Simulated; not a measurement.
**Single-point calculation of CH$_{4}$FSi$_{2}$ (charge +1)**

The run: single-point calculation of CH$_{4}$FSi$_{2}$, charge +1. Method and program: RHF-CCSD(T), frozen core/def2-TZVPP.

The geometry is a minimum found at another level. The geometry comes from this level: PBE0-D4/def2-TZVP.

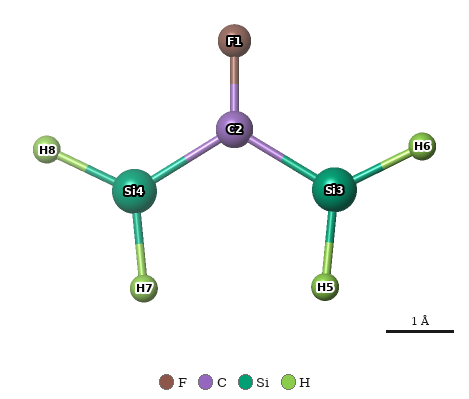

Figure 1. The structure (ball-and-stick view, seen on its broad side; atoms are numbered from 1 in the order of the input).

### Results in brief

```tsv
quantity	value
outcome	converged
total energy	−19535.3239 eV
mean-field energy	−19516.8424 eV
CCSD correlation	−17.7597 eV
(T) correction	−0.7218 eV
T1 diagnostic	0.016
SCF solution under orbital rotations	stable
hardware	2 threads of Arm Neoverse V1, 23 GiB of memory available, shared host
wall time	60 s (CPU time 2 min)
peak memory	2.4 GiB
```

### Input file
```yaml
crystal:
  periodic: [false, false, false]
  atoms:
    - {symbol: F, position_ang: [0.543621, -0.314377, 1.964723]}
    - {symbol: C, position_ang: [0.192221, -0.111131, 0.694478]}
    - {symbol: Si, position_ang: [0.107211, 1.519220, 0.012829]}
    - {symbol: Si, position_ang: [-0.207936, -1.460971, -0.376838]}
    - {symbol: H, position_ang: [-0.293181, 1.602735, -1.399950]}
    - {symbol: H, position_ang: [0.414250, 2.728302, 0.794624]}
    - {symbol: H, position_ang: [-0.578837, -1.098248, -1.753100]}
    - {symbol: H, position_ang: [-0.177348, -2.865519, 0.063235]}
basis:
  gaussian: {orbitals: def2-TZVPP}
total_charge: 1
correlation: {method: ccsd_t}
```

Launched with:
```bash
dft run in.yaml --threads 2 --pin off --events-out ev --progress --plain --max-ram 4352MiB
```

### Output
```
Functional definition: HF
  name "HF"
  cite "Fock, Z. Phys. 61, 126 (1930) doi:10.1007/BF01340294"
  parent pbe
  exchange = exact_x
  correlation = 0
1199 factors; integrals over basis functions are off by at most 1.4e-3 eV
mean field evaluation 1: about -19510.2022 eV, gradient 5.2e1 eV
mean field evaluation 2: about -19510.4472 eV, gradient 5.2e1 eV
mean field evaluation 4: about -19516.7496 eV, gradient 3.9e0 eV
mean field evaluation 8: about -19516.8418 eV, gradient 4.3e-1 eV
mean field evaluation 16: about -19516.8424 eV, gradient 1.6e-6 eV
mean field -19516.84238711 eV, -717.2307287354 hartree, gradient 1.6e-6 eV, S^2 0.000000; 0 other end points of the search recorded, 0 dependent functions left out
12 core orbitals not correlated: weight in the atoms' cores, before any rotation towards them, 1.000 or more for the frozen orbitals, at most 0.000 for the correlated occupied ones
reference -19516.84238711 eV, -717.2307287354 hartree; 11, 11 occupied and 179, 179 virtual orbitals, 1199 factors
second order -16.75410428 eV of doubles, -0.00000000 eV of singles
cycle   1  -17.15493823 eV  change   -4.0e-1 eV  update   1.1e-1
cycle   2  -17.63889499 eV  change   -4.8e-1 eV  update   3.5e-2
cycle   3  -17.77333136 eV  change   -1.3e-1 eV  update   2.1e-2
cycle   4  -17.76287549 eV  change    1.0e-2 eV  update   5.4e-3
cycle   5  -17.75878120 eV  change    4.1e-3 eV  update   3.1e-3
cycle   6  -17.75989320 eV  change   -1.1e-3 eV  update   1.1e-3
cycle   7  -17.75982266 eV  change    7.1e-5 eV  update   4.5e-4
cycle   8  -17.75964627 eV  change    1.8e-4 eV  update   1.6e-4
cycle   9  -17.75970760 eV  change   -6.1e-5 eV  update   5.2e-5
cycle  10  -17.75973602 eV  change   -2.8e-5 eV  update   1.6e-5
cycle  11  -17.75971821 eV  change    1.8e-5 eV  update   6.0e-6
```

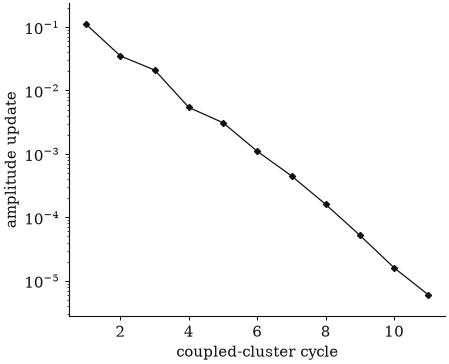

Figure 2. Convergence of the coupled-cluster equations: amplitude update against the coupled-cluster cycle. The residual falls at every step.

```
perturbative correction -0.72178478 eV, -0.0265251015 hartree
Total energy: -19535.32389010 eV, -717.9099114432 hartree
```
